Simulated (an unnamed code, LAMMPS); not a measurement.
## Glassy 44SiO2-26Al2O3-15K2O-15CaO (mol %) (91 atoms): cheaper and dearer calculations compared

Aim: see how far forces, energy, pressure and gap of glassy 44SiO2-26Al2O3-15K2O-15CaO (mol %) (91 atoms) move when the settings change, and what each change costs. A setting counts as converged where the r.m.s. difference of forces stays under 1 % of the r.m.s. force.

Main program and level: unnamed code; Kohn-Sham DFT, PBE, PAW (set soft_2), plane waves.

## (1) Starting point

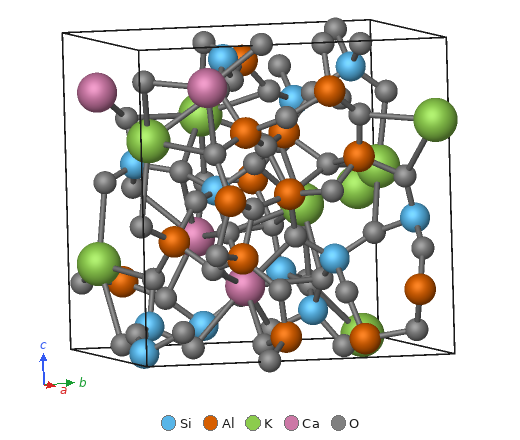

The starting structure, seen slightly off an axis (silicon blue, aluminium orange, potassium green, calcium pink, oxygen grey). Bonds to atoms that aren't drawn are left out. Some periodic images of atoms are drawn too.

The cell holds 91 atoms: 12 Si, 14 Al, 8 K, 4 Ca and 53 O. Its edges and angles: a = 10.728 Å, b = 10.728 Å, c = 10.728 Å, α = 90.0°, β = 90.0°, γ = 90.0°. 91 atoms (12 Si, 14 Al, 8 K, 4 Ca, 53 O) placed at random at 2.68 g/cm³, melted at 4000 K for 10 ps at fixed volume with the Morse and Coulomb pair potential with partial charges (Pedone, Malavasi, Menziani, Cormack and Segre, J. Phys. Chem. B 110, 11780 (2006)). Quenched from 4000 K to 300 K at 25 K/ps and fixed volume, held 10 ps at zero pressure, then minimised at fixed cell.

Before any run, some limits are plain. The quench rate of 25 K/ps is orders of magnitude faster than experiment, which tends to freeze in extra defects. The network of bonds at the start is that of the classical potential that made the cell, and needn't be the one that DFT or experiment would give. Sampling is at Γ alone, for a cell whose shortest periodic width is 11 Å.

## (2) The classical run that made the cell

A classical potential makes the cell.

This step: classical MD, Morse and Coulomb pair potential with partial charges (Pedone, Malavasi, Menziani, Cormack and Segre, J. Phys. Chem. B 110, 11780 (2006)) (LAMMPS 22 Jul 2025 - Update 4).

in.lmp

```
# melt-quench of Si12Al14K8Ca4O53
units metal
atom_style charge
boundary p p p
region box block 0 10.8062 0 10.8062 0 10.8062
create_box 5 box
mass 1 28.0850   # Si
mass 2 26.9815   # Al
mass 3 39.0983   # K
mass 4 40.0780   # Ca
mass 5 15.9990   # O
create_atoms 1 random 12 589286 NULL overlap 1.5 maxtry 2000
create_atoms 2 random 14 589293 NULL overlap 1.5 maxtry 2000
create_atoms 3 random 8 589300 NULL overlap 1.5 maxtry 2000
create_atoms 4 random 4 589307 NULL overlap 1.5 maxtry 2000
create_atoms 5 random 53 589314 NULL overlap 1.5 maxtry 2000
pair_style hybrid/overlay pedone 5.5 coul/long 8.0
pair_coeff * * coul/long
pair_coeff 1 5 pedone 0.340554 2.006700 2.100000 1   # Si-O
pair_coeff 2 5 pedone 0.361581 1.900442 2.164818 0.9   # Al-O
pair_coeff 3 5 pedone 0.011612 2.062605 3.305308 5   # K-O
pair_coeff 4 5 pedone 0.030211 2.241334 2.923245 5   # Ca-O
pair_coeff 5 5 pedone 0.042395 1.379316 3.618701 22   # O-O
set type 1 charge 2.4
set type 2 charge 1.8
set type 3 charge 0.6
set type 4 charge 1.2
set type 5 charge -1.2
kspace_style pppm 1.0e-4
neigh_modify delay 0 every 1 check yes
thermo_style custom step time temp pe press density
thermo_modify norm yes
timestep 0.002
thermo 100
# [... 18 lines left out ...]
thermo 1666
fix md all npt temp 300 300 0.2 iso 0 0 2
run 5000 post no
unfix md
thermo 100
min_style cg
minimize 0 1e-3 2000 20000
write_dump all custom glass.dump id type xs ys zs modify sort id
```

Started as:

```console
$ lmp -in in.lmp -log none -nocite
```

Numbers of over 12 decimals in the logs are rounded to 6 here.

Log:

```text
LAMMPS (22 Jul 2025 - Update 4)
Created orthogonal box = (0 0 0) to (10.8062 10.8062 10.8062)
Created 12 atoms
Created 14 atoms
Created 8 atoms
Created 4 atoms
Created 53 atoms
PPPM initialization ...
  G vector (1/distance) = 0.38322031
  grid = 12 12 12
  estimated relative force accuracy = 4.8726962e-05
   Step          Time           Temp          PotEng         Press         Density
         0   0              0             -3.3486472      630773.43      2.6789619
       100   0.2            0             -13.137369     -14779.487      2.6789619
       106   0.212          0             -13.153104     -19598.731      2.6789619
[... 40 lines left out ...]
     84966   169.932        264.17065     -13.289071     -9819.4454      2.7198483
     85000   170            250.82661     -13.285845      3207.305       2.7376906
   Step          Time           Temp          PotEng         Press         Density
     85000   170            250.82661     -13.285846      3207.0307      2.7376906
     85017   170.034        250.82661     -13.327631     -3444.9781      2.7376906
Minimization stats:
  Stopping criterion = linesearch alpha is zero
  Energy initial, next-to-last, final =
      -13.285845534219  -13.3276308907442  -13.3276308907442
  Force two-norm initial, final = 11.965068 0.4871882
  Iterations, force evaluations = 17 67
```

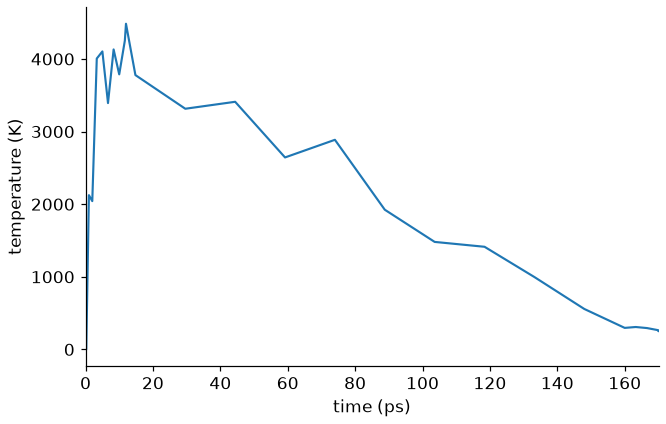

Temperature against time.

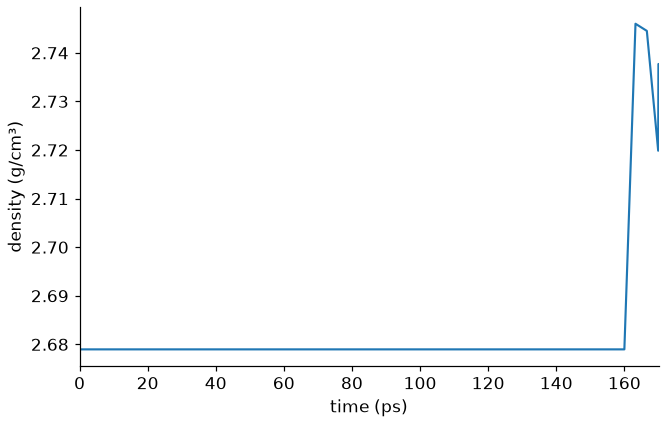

Density against time.

## (3) Plane-wave single point

The first run fixes the reference, at a cutoff of 420 eV.

input.yaml

```yaml
crystal:
  lattice:
    - [10.72837, 0.0, 0.0]
    - [0.0, 10.72837, 0.0]
    - [0.0, 0.0, 10.72837]
  atoms:
    - { symbol: Si, position: [0.75424, 0.94328, 0.41894] }
    - { symbol: Si, position: [0.40684, 0.68979, 0.11791] }
    - { symbol: Si, position: [0.65031, 0.70459, 0.29351] }
    - { symbol: Si, position: [0.23099, 0.1676, 0.5907] }
    - { symbol: Si, position: [0.19665, 0.69746, 0.77035] }
    - { symbol: Si, position: [0.54456, 0.79914, 0.89134] }
    - { symbol: Si, position: [0.52543, 0.12792, 0.09518] }
    - { symbol: Si, position: [0.62166, 0.3663, 0.93613] }
    - { symbol: Si, position: [0.13231, 0.65732, 0.22592] }
    - { symbol: Si, position: [0.4289, 0.38057, 0.50892] }
    - { symbol: Si, position: [0.79833, 0.04188, 0.0282] }
    - { symbol: Si, position: [0.12145, 0.40316, 0.06399] }
    - { symbol: Al, position: [0.74301, 0.54159, 0.50911] }
    - { symbol: Al, position: [0.81233, 0.38673, 0.71239] }
    - { symbol: Al, position: [0.36548, 0.49111, 0.91245] }
    - { symbol: Al, position: [0.96403, 0.90223, 0.20564] }
    - { symbol: Al, position: [0.56402, 0.57304, 0.69242] }
    - { symbol: Al, position: [0.79354, 0.75717, 0.62266] }
    - { symbol: Al, position: [0.82719, 0.36306, 0.31654] }
    - { symbol: Al, position: [0.60363, 0.19713, 0.36446] }
    - { symbol: Al, position: [0.9378, 0.63226, 0.842] }
    - { symbol: Al, position: [0.85139, 0.49154, 0.06549] }
    - { symbol: Al, position: [0.96971, 0.29271, 0.50956] }
    - { symbol: Al, position: [0.79801, 0.761, 0.04655] }
    - { symbol: Al, position: [0.03868, 0.59461, 0.51716] }
    - { symbol: Al, position: [0.00535, 0.17284, 0.20633] }
    - { symbol: K, position: [0.08177, 0.92488, 0.4795] }
    - { symbol: K, position: [0.35792, 0.67493, 0.45071] }
    - { symbol: K, position: [0.30249, 0.0244, 0.28489] }
    - { symbol: K, position: [0.99346, 0.95945, 0.7404] }
    - { symbol: K, position: [0.15217, 0.40351, 0.73361] }
    - { symbol: K, position: [0.68301, 0.10201, 0.69104] }
    - { symbol: K, position: [0.49207, 0.89252, 0.56944] }
    - { symbol: K, position: [0.19375, 0.90018, 0.01909] }
    - { symbol: Ca, position: [0.17666, 0.37022, 0.34879] }
    - { symbol: Ca, position: [0.34243, 0.02326, 0.82881] }
    - { symbol: Ca, position: [0.94539, 0.23295, 0.86836] }
    - { symbol: Ca, position: [0.54012, 0.4389, 0.21166] }
    - { symbol: O, position: [0.12971, 0.66442, 0.63587] }
    - { symbol: O, position: [0.31466, 0.29571, 0.56619] }
    - { symbol: O, position: [0.43222, 0.78035, 0.00333] }
    - { symbol: O, position: [0.8015, 0.90258, 0.55505] }
    - { symbol: O, position: [0.8211, 0.40223, 0.47186] }
    - { symbol: O, position: [0.6624, 0.57671, 0.37036] }
    - { symbol: O, position: [0.73241, 0.32146, 0.84685] }
    - { symbol: O, position: [0.87098, 0.93732, 0.32942] }
    - { symbol: O, position: [0.52606, 0.91658, 0.80664] }
    - { symbol: O, position: [0.65895, 0.05384, 0.0798] }
    - { symbol: O, position: [0.40834, 0.06672, 0.03341] }
    - { symbol: O, position: [0.11849, 0.63634, 0.37328] }
    - { symbol: O, position: [0.8866, 0.14942, 0.09598] }
    - { symbol: O, position: [0.23146, 0.40186, 0.96532] }
    - { symbol: O, position: [0.45788, 0.49996, 0.59115] }
    - { symbol: O, position: [0.90165, 0.26262, 0.655] }
    - { symbol: O, position: [0.12085, 0.28227, 0.15598] }
    - { symbol: O, position: [0.68385, 0.07131, 0.42142] }
    - { symbol: O, position: [0.51447, 0.69528, 0.22338] }
    - { symbol: O, position: [0.50557, 0.42324, 0.86069] }
    - { symbol: O, position: [0.65657, 0.83371, 0.37144] }
    - { symbol: O, position: [0.8633, 0.74624, 0.76] }
    - { symbol: O, position: [0.75461, 0.71518, 0.19307] }
    - { symbol: O, position: [0.08856, 0.6798, 0.8727] }
    - { symbol: O, position: [0.10717, 0.18874, 0.51011] }
    - { symbol: O, position: [0.1345, 0.5241, 0.15606] }
    - { symbol: O, position: [0.69218, 0.45763, 0.03335] }
    - { symbol: O, position: [0.54476, 0.67228, 0.81378] }
    - { symbol: O, position: [0.38282, 0.42683, 0.37123] }
    - { symbol: O, position: [0.19457, 0.15337, 0.73412] }
    - { symbol: O, position: [0.03922, 0.76347, 0.18904] }
    - { symbol: O, position: [0.86811, 0.91137, 0.07308] }
    - { symbol: O, position: [0.8816, 0.46806, 0.21724] }
    - { symbol: O, position: [0.05722, 0.43509, 0.51245] }
    - { symbol: O, position: [0.07049, 0.02475, 0.21174] }
    - { symbol: O, position: [0.2404, 0.83701, 0.77243] }
    - { symbol: O, position: [0.69138, 0.2989, 0.27767] }
    - { symbol: O, position: [0.69559, 0.47964, 0.65912] }
    - { symbol: O, position: [0.66823, 0.80223, 0.97019] }
    - { symbol: O, position: [0.92173, 0.49367, 0.7632] }
    [... 7 atom lines left out ...]
    - { symbol: O, position: [0.50108, 0.15129, 0.24247] }
    - { symbol: O, position: [0.41068, 0.55172, 0.06175] }
    - { symbol: O, position: [0.86968, 0.63086, 0.98837] }
    - { symbol: O, position: [0.30374, 0.05072, 0.54094] }
    - { symbol: O, position: [0.98533, 0.40254, 0.00141] }
    - { symbol: O, position: [0.94674, 0.25004, 0.33784] }
kpoints:
  mp_grid: { grid: [1, 1, 1] }
hamiltonian:
  xc: pbe
scf:
  occupations: { method: fermi_dirac, width: 0.025 }
output:
  forces: true
  stress: true
  populations: intrinsic
  dos:
    method: { smearing: { sigma: 0.08 } }
    de: 0.1
    projected: { site_lists: { Al: [Al], Ca: [Ca], K: [K], O: [O], Si: [Si] } }
  eigenvalues: true
  write_density: true
  write_potential: true
  volumetric_format: npy
```

Started as:

```console
$ dft run input.yaml --threads 4 --pin off --max-ram 8192MiB --backend cpu --events-out ev --progress --plain --runs-dir out
```

Log:

```text
Engine: dft, aarch64-unknown-linux-gnu
Pseudopotentials: kind: paw
Pseudopotential: Si, paw, valence charge 4, recommended cutoff 420 eV (normal), Si.paw
Pseudopotential: Al, paw, valence charge 3, recommended cutoff 420 eV (normal), Al.paw
Pseudopotential: K, paw, valence charge 9, recommended cutoff 420 eV (normal), K.paw
Pseudopotential: Ca, paw, valence charge 10, recommended cutoff 420 eV (normal), Ca.paw
Pseudopotential: O, paw, valence charge 6, recommended cutoff 420 eV (normal), O.paw
[... 5 lines on functional and potentials left out ...]
Crystal: 91 atoms, lattice volume = 1234.813 Å³
Basis set: ecut = 420 eV, 24111 PW (Γ), exchange–correlation on 144×144×144 points (8 copies of the dense FFT grid, shifted against one another)
Bands: 351, of which v1, the nominal top of the filled ones, is band 260 counted from 1 (259 counted from 0)
Symmetry: 1 space group operations
Space group: P1 (ITA 1), of the structure as read, at distance tolerance 1.1e-4 Å
k-points: 1
[... 11 lines on functional and potentials left out ...]
Initial density: superposition of atomic densities (neutral atoms: chi_scale 0, normalization atom), corrected by the library's trained network
Initial wavefunctions: pseudopotential atomic-orbital guess
Functional: x = pbe(κ = 0.804, μ = 0.219515), c = pbe(β = 0.066725)
SCF iter   1: F=—  HF=-64909.970780 eV  |F-HF|=—  |Δ(HF+E_count)|=         —  Δρ=1.91e-3  dr2=6.45e-2  ethr=1.77e-3  ⟨swp⟩=7.0  Hψ=1676  notcnv=0  defer=72
preconditioner: auto → Resta (q_TF=auto, 2.362 Å⁻¹)  ε∞=3.3  [insulator: Δε(μ)=3.361 eV  Ē_g=15.519 eV  σ=0.025 eV  W_gap=1.00  n_scr=256 (ndim 8)  ℏωp=23.5 eV  f_vac=0.096  D(μ)=0.00/eV (n_scr^D=0)  ε∞_Penn≈3.3]
SCF iter   2: F=—  HF=-64909.970430 eV  |F-HF|=—  |Δ(HF+E_count)|=   3.50e-4  Δρ=1.07e-3  dr2=1.81e-2  ethr=1.24e-5  ⟨swp⟩=2.0  Hψ=655  notcnv=0  defer=87
SCF iter   3: F=—  HF=-64909.972321 eV  |F-HF|=—  |Δ(HF+E_count)|=   1.89e-3  Δρ=4.78e-4  dr2=5.23e-3  ethr=3.48e-6  ⟨swp⟩=2.0  Hψ=427  notcnv=0  defer=87
SCF iter   4: F=—  HF=-64909.972362 eV  |F-HF|=—  |Δ(HF+E_count)|=   4.03e-5  Δρ=1.56e-4  dr2=3.92e-4  ethr=1.01e-6  ⟨swp⟩=2.0  Hψ=463  notcnv=0  defer=87
SCF iter   5: F=—  HF=-64909.972411 eV  |F-HF|=—  |Δ(HF+E_count)|=   4.90e-5  Δρ=9.38e-5  dr2=1.06e-4  ethr=7.53e-8  ⟨swp⟩=2.0  Hψ=461  notcnv=0  defer=87
SCF iter   6: F=—  HF=-64909.972445 eV  |F-HF|=—  |Δ(HF+E_count)|=   3.39e-5  Δρ=4.09e-5  dr2=1.98e-5  ethr=2.04e-8  ⟨swp⟩=2.0  Hψ=469  notcnv=0  defer=87
SCF iter   7: F=—  HF=-64909.974290 eV  |F-HF|=—  |Δ(HF+E_count)|=   1.84e-3  Δρ=1.21e-5  dr2=1.93e-6  ethr=3.80e-9  ⟨swp⟩=2.0  Hψ=609  notcnv=0  defer=87
SCF iter   8: F=—  HF=-64909.974291 eV  |F-HF|=—  |Δ(HF+E_count)|=   1.88e-6  Δρ=9.07e-6  dr2=8.61e-7  ethr=3.71e-10  ⟨swp⟩=2.0  Hψ=512  notcnv=0  defer=87
SCF iter   9: F=-64909.974291 eV  HF=-64909.974291 eV  |F-HF|=3.52e-8  |Δ(HF+E_count)|=   3.56e-8  Δρ=1.91e-6  dr2=4.44e-8  ethr=1.92e-11  ⟨swp⟩=18.0  Hψ=3278  notcnv=0
SCF 1 converged in 9 iterations: F = -64909.974291 eV  dr2 = 4.44e-8
  greatest PAW one-centre occupation: 0.995 electrons in one spin orbital (limit 2), on the Ca atom at site 34 (counted from 0), in its partial waves of l = 0
SCF converged after 9 iterations
Free energy (F): -64909.974291 eV
Harris-Foulkes:  -64909.974291 eV  (|F-HF|=3.52e-8)
Internal energy: -64909.974291 eV  (E = F + TS)
E sigma→0 (E₀):  -64909.974291 eV
Fermi energy:    6.314678 eV
--- Per-component energies (eV) ---
  E_band       = -2372.639824
  E_kinetic    = 13546.766827
  E_local      = -32491.486245  (includes V_loc(G=0)·N_el)
  E_nonlocal   = 3342.118476
  E_hartree    = 11905.380250
  E_xc         = -6836.144708
  E_vxc        = -8060.428534  (∫ρ·V_xc dr)
  E_paw        = -30814.379844  (= ΣΔE_a)
  E_vpaw       = -2520.498366  (= ΣTr[D̂ρ^β])
  E_aug_tail   = 0.135090  (compensation charges beyond the density's cutoff)
  E_ewald      = -23562.364137
  E_smearing   = -0.000000  (= −TS)
  E_closure    = -0.000000  (closes the sum)
  Σ components = -64909.974291   (vs F -64909.974291, Δ=0.00e0)
--- Forces (eV/Å), atoms counted from 1 ---
  atom   1  Si     0.02610574    -1.62778519    -1.14336814
  atom   2  Si     0.60371920    -0.65427260    -0.98245655
  atom   3  Si     0.67185904     0.45235785    -0.04850216
  atom   4  Si     0.79122675     0.38108765    -0.08323897
  atom   5  Si    -0.90354450    -0.66225436    -0.04097888
  atom   6  Si     0.13182089    -1.19221182     0.77244522
  atom   7  Si     1.28667297     0.24825725    -0.32493226
  atom   8  Si     0.42531498    -0.12825926     0.88703050
  atom   9  Si     0.91929975    -0.70467670     0.15033129
  atom  10  Si    -0.56659747    -0.85606056    -0.97787664
  atom  11  Si     0.05995350     1.34396146     1.74907430
  atom  12  Si    -0.36437241     0.24548888    -0.03534576
  atom  13  Al     0.33651376     1.05090261     0.41283062
  atom  14  Al    -0.25205110     1.25196265     0.28030739
[...]
atom  90  O     -0.89143042    -0.16342270    -1.04383831
  atom  91  O      0.69176704    -0.38522581     1.24098850
  max |Σ_I F_I| component: 1.17e-4 eV/Å
--- Stress (GPa, compression-positive) ---
        6.202217      -0.578517       0.944681
       -0.578514       7.476281      -0.747278
        0.944692      -0.747271       8.185637
  P = ⅓ Tr σ = 7.2880 GPa (72.880 kbar)
--- Band table (eV) ---
  k-point 0: bands = ["-34.8635", "-34.5195", "-34.2884", "-34.2759", [... 335 levels ...], "13.7198", "13.7932", "13.8495", "13.9076", "13.9591", "13.9936", "13.9983", "14.0936", "14.0981", "14.1357", "14.1708", "14.2326"]
--- intrinsic populations: 91 sites ---
  site symbol       q [e]
     0     Si      2.2912
     1     Si      2.3052
     2     Si      2.2909
[...]
90      O      6.9505
  spilling = -0.000000 (of n_electrons = 520.000000)
```

The job ended after 65 s (4 threads of Arm Neoverse N1, shared host; peak memory 1.5 GiB).

Reading the cycles: dr2 is the Hartree energy of the density residual (eV), the measure of convergence; HF is the Harris–Foulkes estimate of the energy, which meets the free energy F at convergence.

Read from the output:

```yaml
free_energy: -64909.9743 eV
free_energy_per_atom: -713.2964 eV/atom
scf_cycles: 9
pressure: 7.288 GPa
r_m_s_force_component: 0.786 eV/Å
longest_force: 3.288 eV/Å
fermi_energy: 6.315 eV
spacing_of_highest_filled_and_lowest_empty_level: 3.278 eV
```

The r.m.s. force component of 0.79 eV/Å and the pressure of 7.3 GPa set the scale for the differences below.

## (4) Support functions low

The cell is solved in localised support functions.

This step: Kohn-Sham DFT, PBE, PAW (set soft_2), localised support functions (low) (unnamed code).

input.yaml, the sections that differ from step 3:

```yaml
scf:
  occupations: { method: fermi_dirac, width: 0.025 }
  eigensolver: { kind: { support_functions: { accuracy: low } } }
  max_iter: 150
output:
  forces: true
  stress: true
  populations: true
  dos:
    method: { smearing: { sigma: 0.08 } }
    de: 0.1
    projected: { site_lists: { Al: [Al], Ca: [Ca], K: [K], O: [O], Si: [Si] } }
  eigenvalues: true
# crystal, kpoints, hamiltonian: as in step 3
```

Log:

```text
Warning: scf.eigensolver.kind.support_functions: disabling space-group detection — the functions' gradient is summed over unrotated k-points, so no spatial operation reduces the k-mesh or symmetrises the density; time reversal is kept, so that k and −k are solved as one point where they differ and the mesh holds both, and exact exchange and, on two spinor components, a DFT+U term hold to it where the run has them: [...]
settings of this run that can trade accuracy for cost: scf.eigensolver.kind.support_functions; scf.eigensolver.kind.support_functions.accuracy: low [...]
[...]
Crystal: 91 atoms, lattice volume = 1234.813 Å³
Basis set: ecut = 420 eV, 24111 PW (Γ), exchange–correlation on 150×150×150 points (8 copies of the dense FFT grid, shifted against one another)
Bands: 312, of which v1, the nominal top of the filled ones, is band 260 counted from 1 (259 counted from 0)
Symmetry: 1 space group operations
k-points: 1
[...]
SCF iter   1: F=—  HF=-64892.706571 eV  |F-HF|=—  |Δ(HF+E_count)|=         —  Δρ=9.83e-2  dr2=1.34e2  ethr=1.00e-1
[...]
SCF iter  11: F=—  HF=-64910.329402 eV  |F-HF|=—  |Δ(HF+E_count)|=   4.93e-3  Δρ=4.89e-5  dr2=5.17e-5  ethr=5.39e-8  κ⁻¹=2.6e-5(r=7)
SCF iter  12: F=-64910.333122 eV  HF=-64910.333128 eV  |F-HF|=6.15e-6  |Δ(HF+E_count)|=   3.73e-3  Δρ=3.36e-5  dr2=1.57e-5  ethr=9.94e-9
SCF 1 converged in 12 iterations: F = -64910.374126 eV  dr2 = 1.57e-5
[...]
output.dos: on the support functions the solved levels are converged up to 4.984 eV from the Fermi level, so that the curves end at 4.520 eV, below the run's highest bands: a larger scf.n_extra_bands or scf.max_iter (beside forces or a stress its default or more) can extend them
SCF converged after 12 iterations
Stability not checked: this state was not tested for a lower state beside it, because the mixer in use, unlike msr1, does not test its closes by its own steps (another_mixer; see scf.mixing.algorithm and scf.lower_state_search)
Free energy (F): -64910.374126 eV
[...]
Internal energy: -64910.374126 eV  (E = F + TS)
E sigma→0 (E₀):  -64910.374126 eV
Fermi energy:    6.314889 eV
[...]
Σ components = -64910.374126   (vs F -64910.374126, Δ=0.00e0)
--- Forces (eV/Å), atoms counted from 1 ---
  atom   1  Si     0.02548043    -1.62884453    -1.14323390
  atom   2  Si     0.60386256    -0.65460763    -0.98326457
  atom   3  Si     0.67217432     0.45118996    -0.04750728
  atom   4  Si     0.79102943     0.38248253    -0.08296712
[...]
atom  91  O      0.69274289    -0.38418610     1.24119601
  max |Σ_I F_I| component: 5.00e-3 eV/Å
--- Stress (GPa, compression-positive) ---
        6.209648      -0.578718       0.944799
       -0.578716       7.486157      -0.746727
        0.944810      -0.746719       8.191633
  P = ⅓ Tr σ = 7.2958 GPa (72.958 kbar)
--- Band table (eV) ---
[...]
--- Löwdin populations: 91 sites ---
  site symbol       q [e]
     0     Si      2.2761
     1     Si      2.2889
     2     Si      2.2758
[...]
90      O      6.8746
  spilling = 0.010938 (of n_electrons = 520.000000)
[...]
```

Wall time 4.2 min (4 threads); peak memory 2.8 GiB; 15 min of CPU time.

The program notes that the band table was not solved further than the SCF left it and it switched symmetry off.

Keys that differ from the reference: support_functions.accuracy = "low" and scf.max_iter = 150.

Forces differ from the reference by 0.80 meV/Å r.m.s., 0.10 % of their size, well within a tolerance of 1 %; the energy by -4.4 meV/atom. It took 4.2 min and 12 cycles; the reference's time can't be set against it, since the two runs asked for unlike analyses.

(Continued in part 2 of 3.)

[Logs are printed without paths, hosts, clocks, repeated set-up lines and the standing remarks that a program may print on its own settings, such as how far it seeks lower states.]

[Hosts, paths, dates, database ids (printed as entryN), source tags and the programs' standing remarks are cut or masked in the printed files.]
